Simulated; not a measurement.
# Angle-resolved view of bilayer SnO, part 2 of 3

Wanted: the bands by layer, the work function or ionisation potential, and valence spectra of bilayer SnO.

DFT, PBEsol, plane-wave PAW, default files, scalar-relativistic (the session's first sound run).

So far, gap on the k-mesh (eV): step 2 (relaxing the atoms) 0.686.

## (3) Layer-resolved bands, DOS and potential

This is the main run. States are solved along the surface zone's path and weighed by where they lie along the normal, since photoemission sees the top layers.

Contents of input.yaml:

```yaml
crystal:
  lattice:
    - [3.7986313322, 0.0, 0.0]
    - [0.507972433, 3.7645137808, 0.0]
    - [0.0, 0.0, 23.29552]
  atoms:
    - { symbol: Sn, position: [-0.0004640754, -0.0004640754, 0.6504677511] }
    - { symbol: O, position: [-0.0003435047, 0.4995995869, 0.6006329391] }
    - { symbol: O, position: [0.4995995869, -0.0003435047, 0.6006329391] }
    - { symbol: Sn, position: [0.4996935661, 0.4996935661, 0.5507920795] }
    - { symbol: Sn, position: [0.0003349876, 0.0003349876, 0.4506436256] }
    - { symbol: O, position: [1.0003909114, 0.5003467202, 0.4007977303] }
    - { symbol: O, position: [0.5003467202, 1.0003909114, 0.4007977303] }
    - { symbol: Sn, position: [0.5004418076, 0.5004418076, 0.350963345] }
kpoints:
  mp_grid: { grid: [8, 8, 1] }
scf:
  occupations: { method: fermi_dirac, width: 0.02 }
  n_extra_bands: 10
hamiltonian:
  xc: pbesol
  pseudopotentials: { kind: paw }
output:
  forces: true
  write_potential: true
  volumetric_format: []
  efg: { contact_densities: true }
  dos:
    projected: true
    de: 0.05
    e_range: [-30, 12]
    method: { smearing: { sigma: 0.12, scheme: gaussian } }
  eigenstates:
    kpoints:
      - [0.5, 0.0, 0.0]
      - [0.45833333, 0.0, 0.0]
      - [0.41666667, 0.0, 0.0]
      - [0.375, 0.0, 0.0]
      - [0.33333333, 0.0, 0.0]
      - [0.29166667, 0.0, 0.0]
      # [... 38 more points ...]
      - [0.05555556, -0.05555556, 0.0]
      - [0.02777778, -0.02777778, 0.0]
    e_range: [-8.0, 6.0]
    unfold:
      supercell_matrix: [[1, 0, 0], [0, 1, 0], [0, 0, 1]]
      layers:
        axis: 3
        edges: [0.179256, 0.424474, 0.42596, 0.575471, 0.575713, 0.822174]
```

Launch:

```sh
dft run input.yaml --threads 4 --pin off --max-ram 10240MiB --backend cpu --events-out ev --progress --plain --runs-dir out
```

Numbers of over 12 decimals in the logs are rounded to 6 here.

Output:

```text
[...]
Sn: output.efg is read without spin–orbit coupling, which moves field gradients at and beside such atoms by some per cent and up to a factor of two; PAW files take it under magnetization.noncollinear and magnetization.spin_orbit
[...]
Crystal: 8 atoms, lattice volume = 333.126 Å³
Basis set: ecut = 420 eV, 6569 PW (Γ), exchange–correlation on 54×54×320 points (8 copies of the dense FFT grid, shifted against one another)
Bands: 50, of which v1, the nominal top of the filled ones, is band 40 counted from 1 (39 counted from 0)
Symmetry: 2 space group operations
[...]
k-points: 21 of 64 (time reversal used)
[...]
SCF iter   1: F=—  HF=-26041.916746 eV  |F-HF|=—  |Δ(HF+E_count)|=         —  Δρ=9.20e-3  dr2=2.33e-1  ethr=1.77e-3  ⟨swp⟩=7.7  Hψ=4559  notcnv=0  defer=5
[...]
SCF iter   9: F=-26041.864329 eV  HF=-26041.864329 eV  |F-HF|=5.06e-9  |Δ(HF+E_count)|=   3.87e-8  Δρ=1.28e-6  dr2=8.85e-9  ethr=1.25e-10  ⟨swp⟩=10.0  Hψ=7880  notcnv=0
SCF 1 converged in 9 iterations: F = -26041.864329 eV  dr2 = 8.85e-9
[...]
NSCF: frozen V_eff on 46 k-points
[...]
SCF converged after 9 iterations
Free energy (F): -26041.864329 eV
[...]
Internal energy: -26041.864329 eV  (E = F + TS)
E sigma→0 (E₀):  -26041.864329 eV
Fermi energy:    1.777348 eV
[...]
--- Forces (eV/Å), atoms counted from 1 ---
  atom   1  Sn     0.00136062     0.00118935     0.07790260
  atom   2  O     -0.00050929     0.00120182     0.01136083
  atom   3  O      0.00112292    -0.00066543     0.01136083
  atom   4  Sn    -0.00085906    -0.00075093     0.03144742
  atom   5  Sn     0.00034121     0.00029826    -0.03327850
  atom   6  O     -0.00090593     0.00060598    -0.01052317
  atom   7  O      0.00047939    -0.00097883    -0.01052317
  atom   8  Sn    -0.00102971    -0.00090009    -0.07774590
  max |Σ_I F_I| component: 9.42e-7 eV/Å
--- PAW observables at the nuclei: V_zz in 10²¹ V/m², potentials from the cell's mean, atoms counted from 1 ---
  atom   1  Sn V_zz =   -18.302893   η = 0.3080   by run symmetry: allowed
            electrostatic potential = -8163.525199 V   contact ρ = 1234645.827356 e/Å³
  atom   2  O  V_zz =    -4.599804   η = 0.7235   by run symmetry: allowed
            electrostatic potential = -615.789670 V   contact ρ = 2145.766689 e/Å³
  atom   3  O  V_zz =    -4.599804   η = 0.7235   by run symmetry: allowed
            electrostatic potential = -615.789670 V   contact ρ = 2145.766689 e/Å³
  atom   4  Sn V_zz =   -16.479420   η = 0.1898   by run symmetry: allowed
            electrostatic potential = -8163.486666 V   contact ρ = 1234632.121256 e/Å³
  atom   5  Sn V_zz =   -16.480811   η = 0.1898   by run symmetry: allowed
            electrostatic potential = -8163.486457 V   contact ρ = 1234632.120855 e/Å³
  atom   6  O  V_zz =    -4.600422   η = 0.7230   by run symmetry: allowed
            electrostatic potential = -615.789338 V   contact ρ = 2145.766839 e/Å³
  atom   7  O  V_zz =    -4.600422   η = 0.7230   by run symmetry: allowed
            electrostatic potential = -615.789338 V   contact ρ = 2145.766839 e/Å³
  atom   8  Sn V_zz =   -18.303224   η = 0.3080   by run symmetry: allowed
            electrostatic potential = -8163.525373 V   contact ρ = 1234645.824236 e/Å³
--- Band table (eV; the first three rows and the last of 21) ---
  k-point 0: bands = [... 36 lower, -0.3507, -0.3330, 0.0447, 1.3840, 3.3649, 3.5207, 3.5970, 4.5159, ... 6 higher]
  k-point 1: bands = [... 36 lower, -0.5787, -0.4462, 0.1019, 1.4360, 3.4965, 3.9211, 3.9703, 4.1443, ... 6 higher]
  k-point 2: bands = [... 36 lower, -1.0611, -0.4804, 0.1787, 1.0592, 3.4419, 4.5072, 4.5381, 4.8754, ... 6 higher]
  k-point 20: bands = [... 36 lower, -0.0280, -0.0121, 0.0880, 0.0888, 2.0808, 2.3271, 4.1753, 4.3029, ... 6 higher]
```

It took 37 s on 4 threads of Arm Neoverse V1, shared host; peak memory 1 GiB; 2.4 min of CPU time.

This step gave:

```yaml
free_energy: -26041.8643 eV
fermi_energy: 1.777 eV
gap_on_the_k_mesh: 0.6397 eV
zero_of_energy: valence-band maximum
share_of_occupied_states_in_no_projected_shell: 0.0033 of the occupied states in the window
ionisation_potential_upper_face: 4.483 eV
ionisation_potential_lower_face: 4.483 eV
```

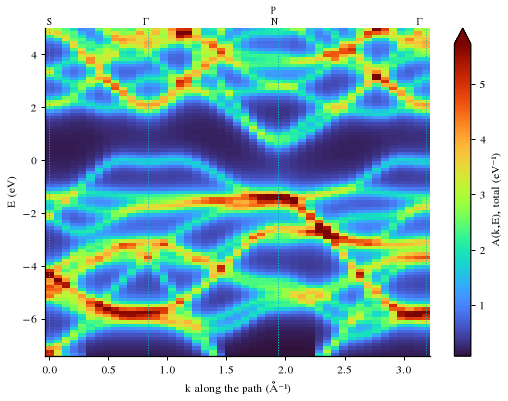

A(k,E), total over k along the path and E. Zero: valence-band maximum.

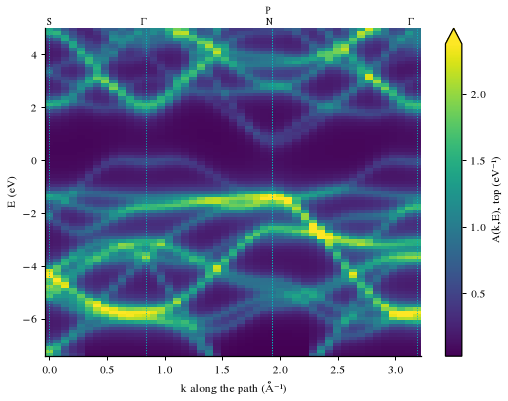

A(k,E), top over k along the path and E. Zero: valence-band maximum.

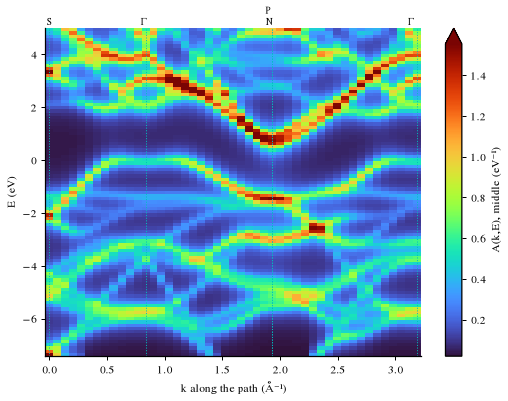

A(k,E), middle over k along the path and E. Zero: valence-band maximum.

Peaks of A(k,E) at the labelled points: for each region the eleven nearest the zero at most, each over 6 % of that point's highest, and the highest may be left out; weight and spread sum the levels within three half widths or 0.3 eV, so near peaks share levels. Peaks of the spectral function, the first 40 of 113 rows:

```csv
point,weight on,E (eV),A (1/eV),weight near the peak,rms spread of levels (eV)
S,total,-7.28,5.218,4,0.098
S,total,-5.14,4.423,4,0.176
S,total,-4.82,4.873,8,0.368
S,total,-4.3,6.958,6,0.243
S,total,-2.1,3.516,2,0.002
S,total,-1.38,3.485,2,0.001
S,total,2.12,3.331,2,0
S,total,3.34,3.384,2,0.003
S,total,4.86,3.64,2,0
S,top,-7.22,1.977,1.454,0.095
S,top,-5.12,1.723,1.577,0.176
S,top,-4.82,2.006,3.38,0.362
S,top,-4.3,3.1,2.627,0.24
S,top,-2.1,1.023,0.554,0.002
S,top,-1.38,1.46,0.858,0.001
S,top,2.12,1.551,0.947,0
S,top,3.34,0.847,0.48,0.003
S,top,4.86,1.578,0.93,0
S,middle,-5.14,0.979,0.838,0.173
S,middle,-4.84,0.852,1.226,0.363
S,middle,-4.32,0.75,0.733,0.255
S,middle,-2.1,1.467,0.891,0.002
S,middle,-1.38,0.561,0.281,0.001
S,middle,2.14,0.226,0.104,0
S,middle,3.34,1.684,1.037,0.003
Γ,total,-5.74,5.673,5,0.151
Γ,total,-3.66,4.73,5,0.294
Γ,total,-3.1,3.81,4,0.268
Γ,total,-1.78,3.701,3,0.182
Γ,total,-0.06,1.772,1,0
Γ,total,2.08,4.141,3,0.097
Γ,total,3.08,2.004,1,0
Γ,total,4.4,4.033,5,0.313
Γ,top,-5.76,2.35,2.107,0.152
Γ,top,-3.66,2.038,2.091,0.288
Γ,top,-3.12,1.574,1.745,0.267
Γ,top,-1.78,1.709,1.34,0.176
Γ,top,-0.06,0.6,0.332,0
Γ,top,2.08,1.662,1.23,0.097
Γ,top,3.06,0.33,0.128,0
```

The DOS has structure finer than the step of the table below, so its rows give means over 2 eV, whole bins alone (the curve runs from -23.4 to 4.66 eV). Peaks (eV: height): total -21.1: 117; O 2p -5.4: 4.19, -4.9: 3.78, -3.7: 4.69, -3.2: 5.10; Sn 5s -8.4: 1.77, -7.7: 2.14, -7.2: 1.18, -1.3: 2.06; Sn 5p 2.2: 3.42, 2.8: 3.34, 3.8: 3.69, 4.4: 4.51; O 2s -21.5: 2.80, -18.2: 3.49, -17.7: 3.61, -17.3: 2.65.

DOS against E, zero at the valence-band maximum; means over each step; values in states/eV/cell:

```csv
E (eV),total,O 2p,Sn 5s,Sn 5p,O 2s,Sn 4d
-22,16.9,0.0580,0.0180,0.0678,0.425,16.4
-20,3.77,0.0114,0.0814,0.111,0.447,3.12
-18,3.25,0.0167,0.0798,0.353,2.36,0.429
-16,0.0391,2.8e-5,1.1e-5,4.2e-4,0.0341,0.00449
-14,0,0,0,0,0,0
-12,0,0,0,0,0,0
-10,0.132,0.0669,0.0566,0.00736,6.6e-4,4.4e-4
-8,2.83,1.33,1.30,0.116,0.0741,0.00836
-6,3.69,2.32,0.486,0.726,0.110,0.0200
-4,4.47,3.52,0.159,0.651,0.0690,0.0258
-2,4.45,2.46,0.896,1.02,0.0272,0.00923
0,0.473,0.157,0.169,0.125,0.00898,7.3e-4
2,2.83,0.369,0.217,1.84,0.213,0.00340
```

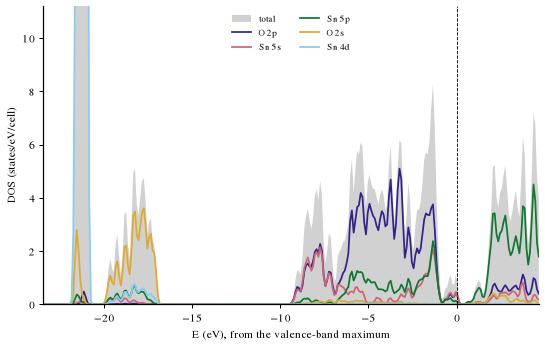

DOS, plotted against E. The peaks of deep states run off the scale.

Simulated valence spectra by photon energy, shown to 13 eV, since a deeper line would dwarf them at some energies; the 100 % can be that line's tail at the edge; this run's widths, added to any smearing of the DOS itself: Gaussian 0.2 eV, Lorentzian 0.05 eV. Intensity against binding energy, zero at the valence-band maximum; values in % of the maximum within 13 eV:

```csv
binding energy (eV),21.2 eV,150 eV,1486.7 eV,5414.7 eV,9251.7 eV
-1,0.246,0.254,0.347,0.263,0.251
0,7.60,8.82,13.6,14.9,15.7
1,21.6,20.6,32.4,33.4,33.6
2,58.9,57.7,49.9,47.4,47.0
3,67.2,66.1,32.2,24.4,22.8
4,73.6,72.1,25.2,13.9,11.2
5,79.5,75.4,31.4,19.0,15.3
6,69.5,68.9,47.1,36.3,33.4
7,16.5,23.6,29.1,29.0,30.5
8,41.2,53.0,68.7,75.7,81.4
9,13.0,15.6,20.4,22.5,24.1
10,0.278,0.356,0.796,0.493,0.460
11,0.134,0.193,0.679,0.287,0.227
12,-,0.151,0.746,0.254,0.173
```

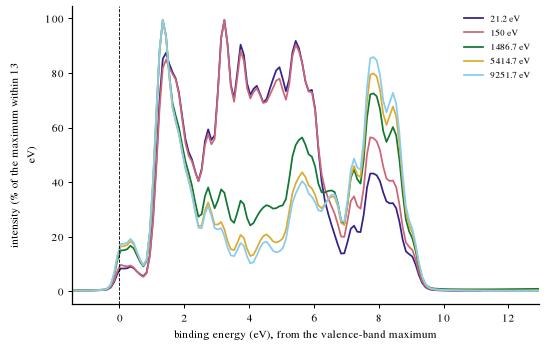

Intensity against binding energy.

Maxima picked by a test of local sharpness, so broad peaks and shoulders can be missing; peaks within 0.45 eV of a curve's cut are left out. Valence peaks, by row, the first 40 of 67 rows:

```csv
photon energy (eV),binding energy (eV),height (% of the maximum within 13 eV),main shell,its share (%)
21.2,7.764,43.54,O 2p,98.05
21.2,7.214,24.33,O 2p,97.45
21.2,5.914,74.12,O 2p,88.46
21.2,5.414,91.8,O 2p,89.7
21.2,4.914,82.44,O 2p,91.28
21.2,4.214,75.59,O 2p,93.82
21.2,3.764,91.4,O 2p,93.29
21.2,3.214,100,O 2p,94.95
21.2,2.714,59.6,O 2p,89.4
21.2,1.414,88.12,O 2p,82.35
21.2,0.3637,9.061,O 2p,82.22
150,21.51,92.78,O 2s,83.21
150,21.11,82.45,Sn 4d,80.06
150,19.26,54.04,O 2s,96.06
150,18.76,76.67,O 2s,96.86
150,18.26,120.5,O 2s,97.96
150,17.76,128,O 2s,98.73
150,7.764,56.88,O 2p,74.58
150,5.414,90.43,O 2p,90.48
150,4.914,78.32,O 2p,95.45
150,4.214,74.61,O 2p,94.43
150,3.764,89.04,O 2p,95.15
150,3.214,100,O 2p,94.34
150,2.714,57.93,O 2p,91.39
150,1.414,85.31,O 2p,84.5
1487,21.11,12689,Sn 4d,99.88
1487,19.61,93.14,O 2s,48.53
1487,19.26,130.2,O 2s,50.74
1487,18.76,177.7,O 2s,53.19
1487,18.26,265.9,O 2s,56.48
1487,17.81,257.1,O 2s,62.38
1487,8.464,60.28,Sn 5s,83.56
1487,7.764,72.9,Sn 5s,83.39
1487,7.214,45,Sn 5s,74.34
1487,6.564,36.96,Sn 5s,60.23
1487,5.614,56.5,Sn 5p,36.48
1487,3.164,37.82,Sn 5p,30.15
1487,2.714,38.28,Sn 5s,41.49
1487,1.364,100,Sn 5s,57.63
5415,21.11,2895,Sn 4d,99.76
```

The planar mean, electrostatic potential oscillates, so the rows of the table below give means over windows of 2 Å about each position, cut where the curve ends. Its maxima inside the range that stand out by 2 % of the span (Å: eV): 8.2: -0.539, 10.5: -0.450, 11.6: 0.747, 12.8: -0.454, 15.1: -0.532. Its minima: 7.7: -1.94, 9.3: -8.41, 11.1: -2.04, 12.2: -1.99, 14.0: -8.41, 15.7: -1.93.

From the valence-band maximum. Planar mean, electrostatic potential against z; means over each step:

```csv
z (Å),"planar mean, electrostatic potential (eV)"
0,4.48
2,4.48
4,4.48
6,4.07
8,-1.60
10,-4.21
12,-0.839
14,-5.07
16,0.774
18,4.41
20,4.48
22,4.48
```

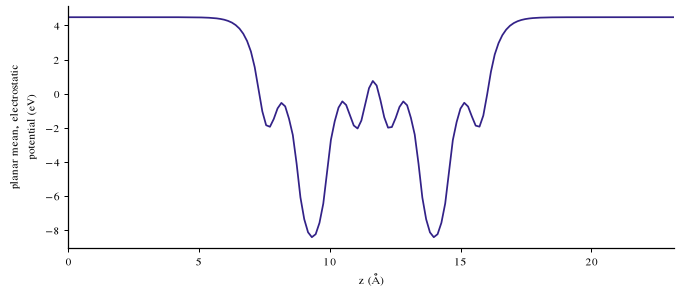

Planar mean, electrostatic potential against z.

The intensity has structure finer than the step of the table below, so its rows give means over 2 eV, whole bins alone (the curve runs from -23.4 to 1.46 eV). Peaks (eV: height): O K -7.8: 46.5, -5.4: 90.5, -3.2: 100.0, -1.5: 78.5; O K, E along x -7.9: 49.8, -5.5: 78.6, -3.2: 110, -1.7: 84.8; O K, E along y -8.0: 50.1, -5.5: 77.2, -3.2: 102, -1.7: 105; O K, E along z -7.7: 44.8, -4.7: 129, -1.3: 105.

Shapes are the site's partial DOS without matrix elements, which overweights lines from ligand s bands. Table of intensity by emission energy less the core level's binding energy, zero at the valence-band maximum; means over each step; values in % of the unpolarised maximum:

```csv
emission energy less the core level's binding energy (eV),O K,"O K, E along x","O K, E along y","O K, E along z"
-22,1.25,1.36,1.33,1.06
-20,0.554,0.615,0.622,0.424
-18,0.472,0.630,0.695,0.0908
-16,0.116,0.122,0.123,0.103
-14,0.164,0.170,0.167,0.156
-12,0.307,0.325,0.314,0.281
-10,2.70,3.81,3.12,1.16
-8,32.3,36.2,35.3,25.4
-6,57.9,54.9,55.0,63.9
-4,84.4,79.2,74.1,100
-2,60.4,64.4,72.7,44.2
0,6.31,3.99,4.23,10.7
```

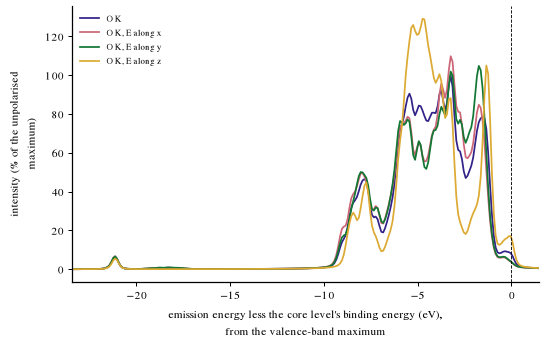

Intensity against emission energy less the core level's binding energy.

Sums over each group's atoms; left-over states aren't shared out by site. Site centres, by row:

```csv
group,element,shell,occupied states,centre of occupied part (eV),centre up to the window's top (eV)
layer 1,Sn,5s,1.671,-5.9,-4.956
layer 1,Sn,5p,1.504,-6.048,-0.2899
layer 1,Sn,4d,9.994,-21.02,-21.02
layer 2,O,2s,3.55,-17.57,-15.89
layer 2,O,2p,9.931,-4.536,-3.86
layer 3,Sn,5s,1.569,-6.152,-4.514
layer 3,Sn,5p,1.642,-6.478,-1.737
layer 3,Sn,4d,9.994,-21.07,-21.06
other layers,Sn,5s,3.24,-6.021,-4.733
other layers,Sn,5p,3.147,-6.272,-0.9457
other layers,Sn,4d,19.99,-21.05,-21.04
other layers,O,2s,3.55,-17.57,-15.89
other layers,O,2p,9.931,-4.535,-3.859
```

The broadened DOS, unweighted empty DOS by E, zero at the valence-band maximum; read off at these points:

```csv
E (eV),"broadened DOS, unweighted empty DOS (states/eV/cell)"
-0.94,0
-0.64,0
-0.34,6.8e-6
-0.04,7.4e-4
0.26,0.0158
0.56,0.0901
0.86,0.295
1.16,0.616
1.46,0.832
1.66,1.45
1.96,3.34
2.26,4.27
2.56,4.39
2.66,4.41
2.86,4.17
3.16,3.75
3.46,4.05
3.76,4.47
4.06,4.12
```

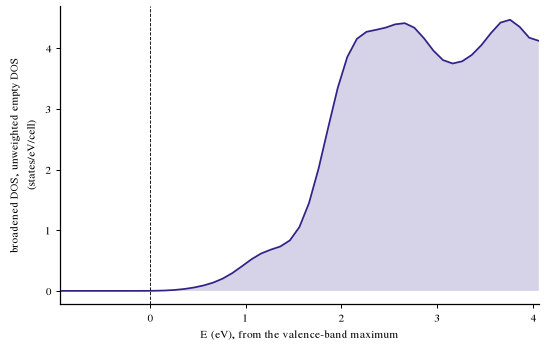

Broadened DOS, unweighted empty DOS against E.

Recipe: projected DOS times atomic cross section and asymmetry factor (linear light, 0° from the polarisation), occupied states only, Fermi edge at 300 K, a Lorentzian width of 0.05 eV growing by 0 eV per eV of binding energy, and a resolution of 0.2 eV. Each atom is damped by exp[−depth/(λ cos θ)], θ = 60° from the normal, λ from the universal curve. Curves are cut 10 eV under the photon energy, above any shell that the free atom's threshold puts out of reach, or at the lower edge of the window: 11.2 eV at 21.2 eV, 23.5 eV at 150 eV, 23.5 eV at 1486.7 eV, 23.5 eV at 5414.7 eV and 23.5 eV at 9251.7 eV. Matrix elements of the solid and inelastic losses aren't modelled, nor non-dipole terms, which matter above 3 keV.

How the area divides among the shells (%):

```csv
shell,21.2 eV,150 eV,1486.7 eV,5414.7 eV,9251.7 eV
Sn 5s,0.0,4.7,3.1,14.3,28.0
Sn 5p,9.3,0.9,1.7,4.7,6.5
Sn 4d,0.0,4.0,89.4,73.7,57.1
O 2s,0.0,35.8,5.3,7.1,8.3
O 2p,90.7,54.6,0.5,0.1,0.1
```

Regions along c: top from 13.4 to 19.2 Å, middle from 9.9 to 13.4 Å.

States with weight above 0.08 nearest the zero at S of the zone, within the window kept, -7.6 to 5.0 eV (levels that the program groups as degenerate share a row):

```csv
E (eV),"weight, total","weight, top","weight, middle"
-4.28,1.00,0.25,0.07
-4.28,1.00,0.66,0.07
-2.11,1.00,0.28,0.45
-2.11,1.00,0.28,0.45
-1.38,1.00,0.58,0.14
-1.38,1.00,0.28,0.14
2.12,1.00,0.83,0.05
2.12,1.00,0.11,0.05
3.34,1.00,0.24,0.52
3.34,1.00,0.24,0.52
```

States with weight above 0.08 nearest the zero at Γ of the zone, within the window kept, -7.6 to 5.0 eV (levels that the program groups as degenerate share a row):

```csv
E (eV),"weight, total","weight, top","weight, middle"
-3.13,1.00,0.41,0.19
-3.08,1.00,0.41,0.17
-1.79,1.00,0.49,0.06
-1.77,1.00,0.45,0.05
-1.40,1.00,0.39,0.21
-0.06,1.00,0.33,0.33
1.92,1.00,0.42,0.15
2.08,1.00,0.40,0.19
2.16,1.00,0.41,0.18
3.08,1.00,0.13,0.74
```

States with weight above 0.08 nearest the zero at N of the zone, within the window kept, -7.6 to 5.0 eV (levels that the program groups as degenerate share a row):

```csv
E (eV),"weight, total","weight, top","weight, middle"
-2.60,1.00,0.95,0.04
-2.60,1.00,0.00,0.04
-1.74,1.00,0.47,0.06
-1.47,1.00,0.44,0.12
-1.45,1.00,0.12,0.76
-1.35,1.00,0.90,0.04
-1.35,1.00,0.06,0.04
0.64,1.00,0.17,0.66
0.89,1.00,0.18,0.64
2.73,1.00,0.44,0.13
```

States with weight above 0.08 nearest the zero at P of the zone, within the window kept, -7.6 to 5.0 eV (levels that the program groups as degenerate share a row):

```csv
E (eV),"weight, total","weight, top","weight, middle"
-2.60,1.00,0.95,0.04
-2.60,1.00,0.00,0.04
-1.74,1.00,0.47,0.06
-1.47,1.00,0.44,0.12
-1.45,1.00,0.12,0.76
-1.35,1.00,0.90,0.04
-1.35,1.00,0.06,0.04
0.64,1.00,0.17,0.66
0.89,1.00,0.18,0.64
2.73,1.00,0.44,0.13
```

The largest force component on a free atom is 0.078 eV/Å. The relaxation held a dispersion term that this run leaves out, so the two needn't agree; the term doesn't enter the levels.

(Continued in part 3 of 3.)

[Logs are printed without paths, hosts, clocks, repeated set-up lines and the standing remarks that a program may print on its own settings, such as how far it seeks lower states.]

[Hosts, paths, dates, database ids (printed as entryN), source tags and the programs' standing remarks are cut or masked in the printed files.]

[Maps of the electrostatic potential energy from the program leave out the sawtooth potential of an applied field or a dipole correction, so their vacuum need not be flat; work functions include it.]
